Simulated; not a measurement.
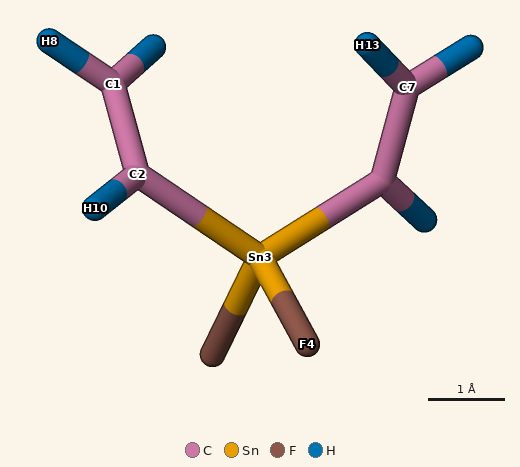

Figure 1. The structure (stick view, seen at a tilt; atoms are numbered from 1 in the order of the input). Sticks mark near contacts. Bond lengths as drawn: C–C 1.33 Å, C–H 1.09 Å, C–Sn 2.10 Å and F–Sn 1.92 Å.

**Run report: C₄H₆F₂Sn, single-point calculation**

The run: single-point calculation of C₄H₆F₂Sn, SMILES C=[CH][Sn]([F])([F])[CH]=C. Method and program: RKS PBE0-D4/def2-TZVPP.

The geometry comes from this level: PBE0-D4/def2-TZVP.

**The input**
```yaml
crystal:
  periodic: [false, false, false]
  atoms:
    - {symbol: C, position_ang: [1.683195, 0.036100, 1.461528]}
    - {symbol: C, position_ang: [1.128184, 1.114594, 0.922338]}
    - {symbol: Sn, position_ang: [-0.094831, 0.995626, -0.785493]}
    - {symbol: F, position_ang: [-1.294894, 2.488475, -0.710500]}
    - {symbol: F, position_ang: [0.917004, 1.408553, -2.360309]}
    - {symbol: C, position_ang: [-1.154597, -0.775581, -1.193133]}
    - {symbol: C, position_ang: [-1.530849, -1.604206, -0.226850]}
    - {symbol: H, position_ang: [2.314546, 0.103613, 2.343940]}
    - {symbol: H, position_ang: [1.547379, -0.961589, 1.053464]}
    - {symbol: H, position_ang: [1.290116, 2.094576, 1.361419]}
    - {symbol: H, position_ang: [-1.382594, -1.000864, -2.230749]}
    - {symbol: H, position_ang: [-2.078278, -2.517973, -0.444045]}
    - {symbol: H, position_ang: [-1.323979, -1.416123, 0.822990]}
basis:
  gaussian: {orbitals: def2-TZVPP}
hamiltonian: {xc: pbe0, dispersion: d4}
output: {orbitals: {seedname: orbitals}}
```

Machine: 4 threads of AMD EPYC, 31 GiB of memory available, shared host.

Launched with:
```bash
dft run in.yaml --threads 4 --pin off --events-out ev --progress --plain --max-ram 11315MiB
```

**What the program printed**
```
Functional definition: PBE0
  name "PBE0"
  cite "Adamo & Barone, J. Chem. Phys. 110, 6158 (1999) doi:10.1063/1.478522"
  cite "Perdew, Burke & Ernzerhof, Phys. Rev. Lett. 77, 3865 (1996) doi:10.1103/PhysRevLett.77.3865"
  parent pbe
  parameter a = 0.25
  parameter kappa = 0.804
  parameter beta = 0.06672455060314922
  exchange = (1 - a)*pbe_x(kappa = kappa, mu = beta*pi^2/3) + a*exact_x
  correlation = pbe_c(beta = beta)
1847 factors; their error is unknown
mean field evaluation 1: about -15491.7189 eV, gradient 8.2e1 eV
mean field evaluation 2: about -15482.2342 eV, gradient 1.1e2 eV
mean field evaluation 4: about -15504.9489 eV, gradient 5.7e0 eV
mean field evaluation 8: about -15505.0088 eV, gradient 1.9e-1 eV
mean field evaluation 16: about -15505.0995 eV, gradient 4.9e-4 eV
mean field -15505.09948945 eV, -569.8018965033 hartree, gradient 7.5e-5 eV, S^2 0.000000; 0 other end points of the search recorded, 0 dependent functions left out
reference -15505.09953151 eV, -569.8018980492 hartree; 35, 35 occupied and 285, 285 virtual orbitals, 1847 factors
Total energy: -15505.36656363 eV, -569.8117112986 hartree
```

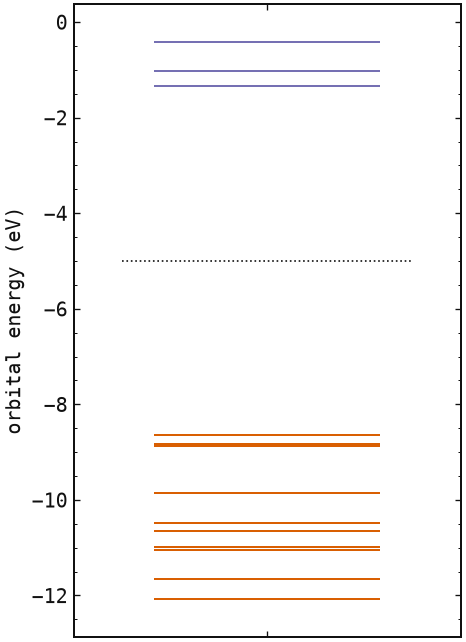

Figure 2. Orbital energies near the frontier; the dotted line parts filled from empty levels, and levels within 0.02 eV of each other stand side by side. Highest filled −8.64 eV, lowest empty −1.34 eV, 7.30 eV apart.

**Summary**

- outcome: converged
- total energy: −15505.3666 eV
- mean-field energy: −15505.0995 eV
- dispersion energy: −0.2670 eV
- SCF solution under orbital rotations: stable
- HOMO: −8.64 eV
- LUMO: −1.34 eV
- wall time: 11 s (CPU time 39 s)
- peak memory: 1.1 GiB
